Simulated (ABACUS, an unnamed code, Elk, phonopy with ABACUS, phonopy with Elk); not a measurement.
# NaI (Fm-3m): zone-centre modes from displaced atoms

Aim: the zone-centre modes of NaI (Fm-3m) from the forces on displaced atoms, in more than one program.

Program: the unnamed code. Level of theory: DFT PBE, scalar-relativistic, plane waves, PAW (first level). Results are calculated unless marked as measured.

## Step 1: Set-up

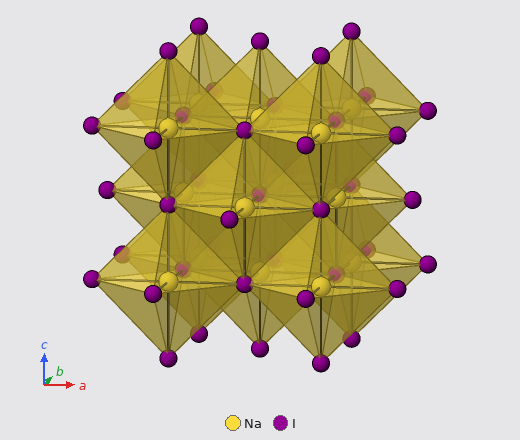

The cell as given, slightly off an axis (sodium yellow, iodine purple). This picture shows the conventional cell, with its axes. Some periodic images of atoms are drawn too.

## Step 2: A probe with smearing

A cheap run with smearing and empty bands tells whether the crystal has a gap, which sets the smearing width and the k meshes later on.

Input file input.yaml:

```yaml
crystal:
  lattice:
    - [-3.2364, 0.0, 3.2364]
    - [0.0, 3.2364, 3.2364]
    - [-3.2364, 3.2364, 0.0]
  atoms:
    - { symbol: Na, position: [0.0, 0.0, 0.0] }
    - { symbol: I, position: [0.5, 0.5, 0.5] }
kpoints:
  mp_grid: { grid: [6, 6, 6] }
hamiltonian:
  xc: pbe
scf:
  occupations: { method: gaussian, width: 0.1 }
output:
  forces: true
  stress: true
  eigenvalues: true
```

On the command line:

```console
dft run input.yaml --threads 2 --pin off --max-ram 5120MiB --backend cpu --events-out ev --progress --plain --runs-dir out
```

Numbers of over 12 decimals in the logs are rounded to 6 here.

Log:

```text
Engine: dft, x86_64-unknown-linux-gnu
Pseudopotentials: kind: paw
Pseudopotential: Na, paw, valence charge 9, recommended cutoff 420 eV (normal), Na.paw
Pseudopotential: I, paw, valence charge 17, recommended cutoff 420 eV (normal), I.paw
Functional definition: PBE
  parameter kappa = 0.804
  parameter beta = 0.066725
  exchange = pbe_x(kappa = kappa, mu = beta*pi^2/3)
  correlation = pbe_c(beta = beta)
Crystal: 2 atoms, lattice volume = 67.798 Å³
Basis set: ecut = 420 eV, 1363 PW (Γ), exchange–correlation on 64×64×64 points (8 copies of the dense FFT grid, shifted against one another)
Bands: 17, of which v1, the nominal top of the filled ones, is band 13 counted from 1 (12 counted from 0)
Symmetry: 48 space group operations
Space group: Fm-3m (ITA 225), of the structure as read, at distance tolerance 4.1e-5 Å
k-points: 16 of 216
Non-local potential: Na, projectors of the file, l = 0: 3, l = 1: 2, l = 2: 1
[...]
E_aug_tail   = -0.000041  (compensation charges beyond the density's cutoff)
  E_ewald      = -2257.850118
  E_smearing   = -0.000000  (= −TS)
  E_closure    = -0.000000  (closes the sum)
  Σ components = -9001.882579   (vs F -9001.882579, Δ=0.00e0)
--- Forces (eV/Å), atoms counted from 1 ---
  atom   1  Na     0.00000000     0.00000000    -0.00000000
  atom   2  I     -0.00000000    -0.00000000     0.00000000
  max |Σ_I F_I| component: 3.31e-29 eV/Å
--- Stress (GPa, compression-positive) ---
        0.419603      -0.000000      -0.000000
       -0.000000       0.419603       0.000000
       -0.000000      -0.000000       0.419603
  P = ⅓ Tr σ = 0.4196 GPa (4.196 kbar)
--- Band table (eV; the first three rows and the last of 16) ---
  k-point 0: bands = [... 9 lower, -7.9833, 3.0333, 3.0333, 3.0333, 6.6774, 10.9946, 10.9946, 10.9946]
  k-point 1: bands = [... 9 lower, -7.9097, 2.3014, 2.9583, 2.9583, 7.4883, 10.5011, 11.1837, 11.1837]
  k-point 2: bands = [... 9 lower, -7.7538, 1.2740, 2.8184, 2.8184, 8.1411, 10.7586, 10.7586, 11.0382]
  k-point 15: bands = [... 9 lower, -7.5876, 1.3665, 1.9305, 2.1475, 8.3968, 9.5482, 11.6150, 11.6744]
[key lines of the parts left out:]
SCF converged after 10 iterations
Free energy (F): -9001.882579 eV
Fermi energy:    4.856872 eV
```

Elapsed: 6.5 s, on 2 threads of Intel Xeon 6975P-C (Granite Rapids), shared host; peak memory 0.4 GiB; 2.7 s of CPU time.

Numbers from this step:

```yaml
pressure: 0.4196 GPa
gap_on_the_k_mesh: 3.644 eV
volume_per_atom: 33.90 Å³
```

A gap of 3.6 eV opens on this mesh, so the crystal is taken as an insulator; the start stands at 0.42 GPa.

## Step 3: Relaxation

Harmonic phonons need atoms free of forces, and the cell at zero pressure is wanted, so the reference level first brings cell and atoms to rest.

input.yaml, the sections that differ from step 2:

```yaml
scf:
  occupations: { method: gaussian, width: 0.02 }
relax:
  adjacent_minimum: "off"
  f_tol: 0.005
  max_steps: 80
  cell: { stress_tol: 0.05 }
# crystal, kpoints, hamiltonian, output: as in step 2
```

Log:

```text
[...]
Crystal: 2 atoms, lattice volume = 67.798 Å³
Basis set: ecut = 420 eV, 1363 PW (Γ), exchange–correlation on 64×64×64 points (8 copies of the dense FFT grid, shifted against one another)
Bands: 17, of which v1, the nominal top of the filled ones, is band 13 counted from 1 (12 counted from 0)
Symmetry: 48 space group operations
[...]
k-points: 16 of 216
[...]
SCF iter   1: F=—  HF=-9001.882683 eV  |F-HF|=—  |Δ(HF+E_count)|=         —  Δρ=5.23e-4  dr2=3.86e-4  ethr=1.77e-3  ⟨swp⟩=6.4  Hψ=1482  notcnv=0
[...]
SCF iter  10: F=-9001.882579 eV  HF=-9001.882579 eV  |F-HF|=2.44e-10  |Δ(HF+E_count)|=   1.82e-7  Δρ=5.84e-7  dr2=3.65e-10  ethr=3.85e-10  ⟨swp⟩=3.4  Hψ=1170  notcnv=0
SCF 1 converged in 10 iterations: F = -9001.882579 eV  dr2 = 3.65e-10
[...]
relax step   1: F+E_penalty+E_count = -9001.88257931 eV  Δ(F+E_penalty+E_count) = +0.000e0 eV  max|allowed force component| = 2.335e-28 eV/Å  Δτ_max = 0.0000 Å  P = +0.420 GPa  Ω = 67.798 Å³  (10 SCF iters, dr2 threshold 1.00e-7 eV, accepted)
[...]
relax step   2: F+E_penalty+E_count = -9001.88420405 eV  Δ(F+E_penalty+E_count) = -1.625e-3 eV  max|allowed force component| = 7.100e-30 eV/Å  Δτ_max = 0.0000 Å  P = +0.212 GPa  Ω = 68.653 Å³  energy of the carried Pulay correction = -5.544e-5 eV  (4 SCF iters, dr2 threshold 2.00e-7 eV, accepted)
[...]
relax step   4: F+E_penalty+E_count = -9001.88487212 eV  Δ(F+E_penalty+E_count) = -1.106e-4 eV  max|allowed force component| = 1.658e-29 eV/Å  Δτ_max = 0.0000 Å  P = +0.008 GPa  Ω = 69.553 Å³  stress off target by 7.65e-3 GPa  SCF on the basis re-selected at this cell (its energy is not comparable with the rows above)  (8 SCF iters)
basis re-selected at this cell: Δ(F+E_penalty+E_count) = -1.106e-4 eV, ΔP = -0.002 GPa vs the last step (what re-selecting the basis moved, of the pressure what is left beyond the Pulay correction that the steps carried, after the strain that the cell walked since its last selection, with what the two solves' SCF thresholds leave and, on support functions, any second-order correction that the steps lacked; it is no m [...]
SCF converged after 8 iterations
Free energy (F): -9001.884872 eV
[...]
Internal energy: -9001.884872 eV  (E = F + TS)
E sigma→0 (E₀):  -9001.884872 eV
Fermi energy:    4.591796 eV
[...]
--- Stress (GPa, compression-positive) ---
        0.007649       0.000000      -0.000000
        0.000000       0.007649      -0.000000
       -0.000000      -0.000000       0.007649
  P = ⅓ Tr σ = 0.0076 GPa (0.076 kbar)
--- Band table (eV; the first three rows and the last of 16) ---
  k-point 0: bands = [... 9 lower, -8.1499, 2.8030, 2.8030, 2.8030, 6.3805, 10.7617, 10.7617, 10.7617]
  k-point 1: bands = [... 9 lower, -8.0816, 2.1013, 2.7322, 2.7322, 7.1769, 10.2588, 10.9387, 10.9387]
  k-point 2: bands = [... 9 lower, -7.9374, 1.1152, 2.5998, 2.5998, 7.8776, 10.5033, 10.5033, 10.6854]
  k-point 15: bands = [... 9 lower, -7.7836, 1.2095, 1.7510, 1.9579, 8.1210, 9.3242, 11.3014, 11.3616]
--- Relaxed structure (3 steps of the walk, 3 accepted, 1 SCFs on fresh bases) ---
  F+E_penalty+E_count = -9001.88487212 eV   max|allowed force component| = 1.658e-29 eV/Å   (the final SCF, on the basis selected at the relaxed cell)
  cell:  # Å, volume = 69.5527 Å³
    - [-3.264085, 0, 3.264085]
    - [0, 3.264085, 3.264085]
    - [-3.264085, 3.264085, 0]
  atoms:
    - { symbol: Na, position: [0, 0, 0] }
    - { symbol: I, position: [0.5, 0.5, 0.5] }
```

The job ended after 2.7 s (2 threads; peak memory 0.42 GiB; 4.2 s of CPU time).

Step by step:

```csv
step,energy less that of the first step (eV),largest force component (eV/Å),pressure (GPa),volume (Å³)
1,0.0000,0.0000,0.42,67.80
2,-0.0016,0.0000,0.21,68.65
3,-0.0022,0.0000,0.01,69.55
4*,-0.0023,0.0000,0.01,69.55
```

Relaxation steps marked * repeat the geometry before them on a plane-wave basis chosen anew for their cell, so energy and pressure can jump there.

The run keeps the 48 symmetry operations that it works with, so distortions that break them were not tested.

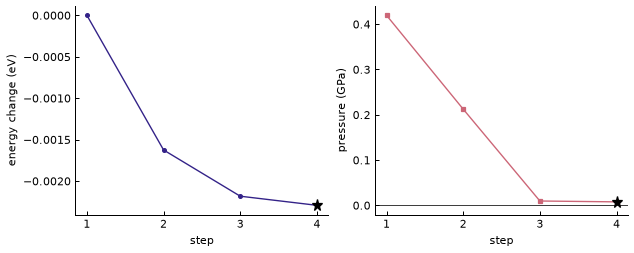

Energy and pressure along the relaxation. Stars mark steps on a basis chosen anew.

```csv
"conventional cell, symmetrised",before,after,change
a (Å),6.473,6.528,+0.9 %
b (Å),6.473,6.528,+0.9 %
c (Å),6.473,6.528,+0.9 %
volume (Å³/atom),33.90,34.78,+2.6 %
```

Final coordinates:

```xyz
2
Lattice="-3.2641 0.0000 3.2641 0.0000 3.2641 3.2641 -3.2641 3.2641 0.0000" Properties=species:S:1:pos:R:3 pbc="T T T"
Na    0.0000    0.0000    0.0000
I    -3.2641    3.2641    3.2641
```

Worked out from the results:

```yaml
pressure: 0.007649 GPa
gap_on_the_k_mesh: 3.578 eV
volume_per_atom: 34.78 Å³
```

## Step 4: Tight relaxation

Linear response wants forces and stress near zero, so the relaxation is tightened. Mesh or smearing change with it, which can move the cell a little.

input.yaml, the sections that differ from step 3:

```yaml
crystal:
  lattice:
    - [-3.2640846465, 0.0, 3.2640846465]
    - [0.0, 3.2640846465, 3.2640846465]
    - [-3.2640846465, 3.2640846465, 0.0]
  atoms:
    - { symbol: Na, position: [0.0, 0.0, 0.0] }
    - { symbol: I, position: [0.5, 0.5, 0.5] }
scf:
  occupations: { method: fixed }
relax:
  adjacent_minimum: "off"
  f_tol: 0.001
  max_steps: 60
  cell: { stress_tol: 0.01 }
# kpoints, hamiltonian, output: as in step 3
```

Log:

```text
[...]
Crystal: 2 atoms, lattice volume = 69.553 Å³
Basis set: ecut = 420 eV, 1363 PW (Γ), exchange–correlation on 64×64×64 points (8 copies of the dense FFT grid, shifted against one another)
Bands: 17, of which v1, the nominal top of the filled ones, is band 13 counted from 1 (12 counted from 0)
Symmetry: 48 space group operations
[...]
k-points: 16 of 216
[...]
SCF iter   1: F=—  HF=-9001.884970 eV  |F-HF|=—  |Δ(HF+E_count)|=         —  Δρ=5.17e-4  dr2=4.03e-4  ethr=1.77e-3  ⟨swp⟩=5.0  Hψ=1198  notcnv=0  defer=28
[...]
SCF iter   7: F=-9001.884872 eV  HF=-9001.884872 eV  |F-HF|=3.83e-8  |Δ(HF+E_count)|=   2.54e-8  Δρ=5.52e-6  dr2=4.97e-8  ethr=3.85e-10  ⟨swp⟩=7.8  Hψ=1338  notcnv=0
SCF 1 converged in 7 iterations: F = -9001.884872 eV  dr2 = 4.97e-8
[...]
relax step   1: F+E_penalty+E_count = -9001.88487210 eV  Δ(F+E_penalty+E_count) = +0.000e0 eV  max|allowed force component| = 2.549e-28 eV/Å  Δτ_max = 0.0000 Å  P = +0.008 GPa  Ω = 69.553 Å³  (7 SCF iters, dr2 threshold 1.00e-7 eV, accepted)
[...]
SCF 2 converged in 8 iterations: F = -9001.884872 eV  dr2 = 3.05e-13
relax step   2: F+E_penalty+E_count = -9001.88487212 eV  Δ(F+E_penalty+E_count) = -1.997e-8 eV  max|allowed force component| = 1.456e-28 eV/Å  Δτ_max = 0.0000 Å  P = +0.008 GPa  Ω = 69.553 Å³  stress off target by 7.65e-3 GPa  SCF on the basis re-selected at this cell (its energy is not comparable with the rows above)  (8 SCF iters)
[...]
SCF converged after 8 iterations
Free energy (F): -9001.884872 eV
[...]
Internal energy: -9001.884872 eV  (E = F + TS)
E sigma→0 (E₀):  -9001.884872 eV
Fermi energy:    2.802966 eV
[...]
--- Stress (GPa, compression-positive) ---
        0.007649       0.000000      -0.000000
       -0.000000       0.007649      -0.000000
       -0.000000       0.000000       0.007649
  P = ⅓ Tr σ = 0.0076 GPa (0.076 kbar)
--- Band table (eV; the first three rows and the last of 16) ---
  k-point 0: bands = [... 9 lower, -8.1499, 2.8030, 2.8030, 2.8030, 6.3805, 10.7617, 10.7617, 10.7617]
  k-point 1: bands = [... 9 lower, -8.0816, 2.1013, 2.7322, 2.7322, 7.1769, 10.2588, 10.9387, 10.9387]
  k-point 2: bands = [... 9 lower, -7.9374, 1.1152, 2.5998, 2.5998, 7.8776, 10.5033, 10.5033, 10.6854]
  k-point 15: bands = [... 9 lower, -7.7836, 1.2095, 1.7510, 1.9579, 8.1210, 9.3242, 11.3014, 11.3616]
--- Relaxed structure (1 steps of the walk, 1 accepted, 1 SCFs on fresh bases) ---
[...]
cell:  # Å, volume = 69.5527 Å³
    - [-3.2640846465, 0.0, 3.2640846465]
    - [0.0, 3.2640846465, 3.2640846465]
    - [-3.2640846465, 3.2640846465, 0.0]
  atoms:
    - { symbol: Na, position: [0.0, 0.0, 0.0] }
    - { symbol: I, position: [0.500000, 0.500000, 0.500000] }
```

The job ended after 1.4 s (2 threads; peak memory 0.41 GiB).

Little changed from the start: no atom moved by 0.005 Å and no cell edge by 0.1 %.

The pressure is down to 0.008 GPa, small enough for phonons.

## Step 5: Reference phonons by linear response

Linear response needs no supercell and no finite shift, so it serves as the reference. The response to a field is asked too, for the Born charges and infrared strengths.

input.yaml, the sections that differ from step 4:

```yaml
output:
  eigenvalues: true
phonons:
  method: dfpt
  dielectric: true
  rigid_motions: translations
# crystal, kpoints, hamiltonian, scf: as in step 4
# relax: removed
```

Log:

```text
[...]
Crystal: 2 atoms, lattice volume = 69.553 Å³
Basis set: ecut = 420 eV, 1363 PW (Γ), exchange–correlation on 64×64×64 points (8 copies of the dense FFT grid, shifted against one another)
Bands: 17, of which v1, the nominal top of the filled ones, is band 13 counted from 1 (12 counted from 0)
Symmetry: 48 space group operations
k-points: 30 of 216 (irreducible under 8 space group operations, time reversal used)
[...]
SCF iter   1: F=—  HF=-9001.885025 eV  |F-HF|=—  |Δ(HF+E_count)|=         —  Δρ=5.12e-4  dr2=3.91e-4  ethr=1.77e-3  ⟨swp⟩=5.1  Hψ=2240  notcnv=0  defer=56
[...]
SCF iter  10: F=-9001.884872 eV  HF=-9001.884872 eV  |F-HF|=1.82e-12  |Δ(HF+E_count)|=  5.68e-10  Δρ=5.10e-8  dr2=2.93e-12  ethr=1.00e-12  ⟨swp⟩=8.3  Hψ=3367  notcnv=0
SCF 1 converged in 10 iterations: F = -9001.884872 eV  dr2 = 2.93e-12
[...]
NSCF: frozen V_eff on 3 k-points
DFPT response loops at Γ: preconditioner auto → none (the input reference at scf.mixing.eps_inf says where Resta's filter doesn't serve); β = 0.50; Broyden in place of MSR1
── the response to a field inside a basis, on 6×6×6 k-points: an SCF that follows is theirs, and a resumed run solves both again ──
Bands: 14, of which v1, the nominal top of the filled ones, is band 13 counted from 1 (12 counted from 0)
k-points: 28 of 216 (irreducible under 12 space group operations)
[...]
Eigensolver: Dense (28 Hₖ)
SCF iter   1: F=—  HF=-9001.883151 eV  |F-HF|=—  |Δ(HF+E_count)|=         —  Δρ=8.69e-5  dr2=8.92e-7  ethr=1.00e-1
[...]
SCF iter   3: F=-9001.883154 eV  HF=-9001.883154 eV  |F-HF|=3.34e-8  |Δ(HF+E_count)|=   6.67e-7  Δρ=9.04e-6  dr2=1.38e-8  ethr=7.06e-10
SCF 1 converged in 3 iterations: F = -9001.883154 eV  dr2 = 1.38e-8
[...]
SCF converged after 10 iterations
Free energy (F): -9001.884872 eV
[...]
Internal energy: -9001.884872 eV  (E = F + TS)
E sigma→0 (E₀):  -9001.884872 eV
Fermi energy:    2.802967 eV
[...]
--- Band table (eV; the first three rows and the last of 30) ---
  k-point 0: bands = [... 9 lower, -8.1499, 2.8030, 2.8030, 2.8030, 6.3805, 10.7617, 10.7617, 10.7617]
  k-point 1: bands = [... 9 lower, -8.0816, 2.1013, 2.7322, 2.7322, 7.1769, 10.2588, 10.9387, 10.9387]
  k-point 2: bands = [... 9 lower, -7.9374, 1.1152, 2.5998, 2.5998, 7.8775, 10.5033, 10.5033, 10.6854]
  k-point 29: bands = [... 9 lower, -7.7892, 0.9842, 2.0933, 2.0933, 7.2829, 8.4147, 12.5129, 13.9423]
--- Phonons (Γ-DFPT): 2 representative perturbations + reference, on 30 of 216 k-points (Σ response iterations 6) ---
  k mesh reduced under 8 symmetry operations, with k and −k counted as one. Each operation leaves every solved perturbation unchanged. A smaller set is not considered because the run solves the response to a homogeneous field
  ASR residual: 7.130e-5 → 0.000e0 eV/Å²; symmetrization residual: 3.395e-7 eV/Å²
  ASR residual per site (eV/Å²): 1.92e-5 7.13e-5
  Γ frequencies (cm⁻¹): 0.00 0.00 0.00 103.31 103.31 103.31
  ε∞ (high-frequency dielectric tensor):
        3.330965     0.000000     0.000000
        0.000000     3.330965    -0.000000
        0.000000    -0.000000     3.330965
  ε⁰ (static dielectric tensor: ions relaxed, cell fixed):
        8.314644    -0.000000    -0.000000
       -0.000000     8.314644     0.000000
       -0.000000     0.000000     8.314644
  ε⁰ − ε∞ (ionic part):
        4.983679    -0.000000    -0.000000
       -0.000000     4.983679     0.000000
       -0.000000     0.000000     4.983679
  softest optical mode at Γ: 103.31 cm⁻¹; the repairs (sum rule, projections) moved no ω² at Γ by more than (0.50 cm⁻¹)²
  Born effective charges Z* (e; rows j = field, columns β = displacement):
    site 0:
         1.20970   -0.00000   -0.00000
        -0.00000    1.20970   -0.00000
         0.00000    0.00000    1.20970
    site 1:
        -1.20970    0.00000    0.00000
         0.00000   -1.20970    0.00000
        -0.00000   -0.00000   -1.20970
  Z* charge neutrality: 6.613e-5 e pre-enforcement
  solved inside a basis spanned on kpoints, on 6×6×6 k-points, its susceptibility summed on 10×10×10: ε∞ is read to err by 7.2e-3, Z* by 1.8e-2 e (field_mesh: kpoints solves on kpoints); Z* is corrected for what the basis lacks
  optical modes at Γ without the LO–TO term, one row a degenerate level:
      ω (cm⁻¹)  modes    IR ((D/Å)²/amu)
        103.31      3             5.2037
  optical modes at Γ + LO–TO along q̂ = [1.0000, 0.0000, 0.0000]:
      ω (cm⁻¹)  modes    IR ((D/Å)²/amu)
        103.31      2             3.4691
        163.22      1             1.7346
  optical modes at Γ + LO–TO along q̂ = [0.0000, 1.0000, 0.0000]:
      ω (cm⁻¹)  modes    IR ((D/Å)²/amu)
        103.31      2             3.4691
        163.22      1             1.7346
  optical modes at Γ + LO–TO along q̂ = [0.0000, 0.0000, 1.0000]:
      ω (cm⁻¹)  modes    IR ((D/Å)²/amu)
        103.31      2             3.4691
        163.22      1             1.7346
```

Wall time 18 s (2 threads); peak memory 0.55 GiB.

Numbers from this step:

```
sum-rule residual before enforcement             : 7.13e-5 eV/Å²
miss of the charge sum rule                      : 6.61e-5 e
estimated error of the dielectric tensor         : 0.007248
estimated error of the Born charges              : 0.01758 e
highest optical zone-centre mode (no LO-TO term) : 103.3 cm⁻¹
lowest optical zone-centre mode                  : 103.3 cm⁻¹
mean high-frequency dielectric constant          : 3.331
largest Born charge in size (third of the trace) : 1.210 e
mean static dielectric constant                  : 8.315
highest mode moved by the LO-TO term             : 163.2 cm⁻¹
```

No LO-TO term; unit eigenvectors of the mass-weighted matrix. Modes at Γ, with each element's share of the kinetic energy:

```csv
mode,frequency (cm⁻¹),symmetry,Na %,I %
1,0.0,T1u,15,85
2,0.0,T1u,15,85
3,0.0,T1u,15,85
4,103.3,T1u,85,15
5,103.3,T1u,85,15
6,103.3,T1u,85,15
```

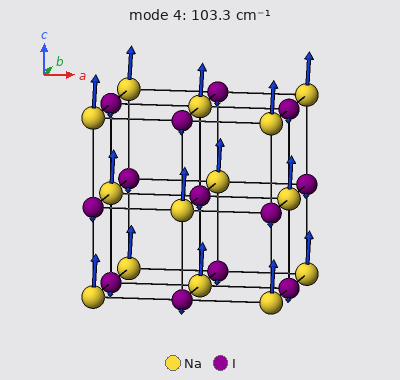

Displacement patterns of mode 4 at Γ; arrows are exaggerated. Some periodic images of atoms are drawn too.

Transverse modes. Infrared lines, with heights relative to the strongest:

```csv
position (cm⁻¹),label,"IR intensity ((D/Å)²/amu), degenerate modes summed, relative"
103,T1u,100
```

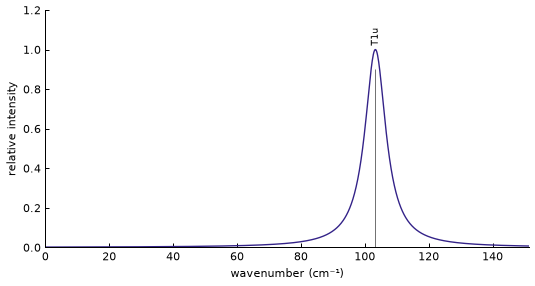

The infrared spectrum, broadened with Lorentzians of width 8 cm⁻¹; bars mark the lines.

The lowest optical mode at Γ lies at 103 cm⁻¹.

(Part 1 of 2 ends here.)

[Host names and launcher messages were left out of these logs when they were recorded.]

[Logs are printed without paths, hosts, clocks, repeated set-up lines and the standing remarks that a program may print on its own settings, such as how far it seeks lower states.]

[Hosts, paths, dates, database ids (printed as entryN), source tags and the programs' standing remarks are cut or masked in the printed files.]
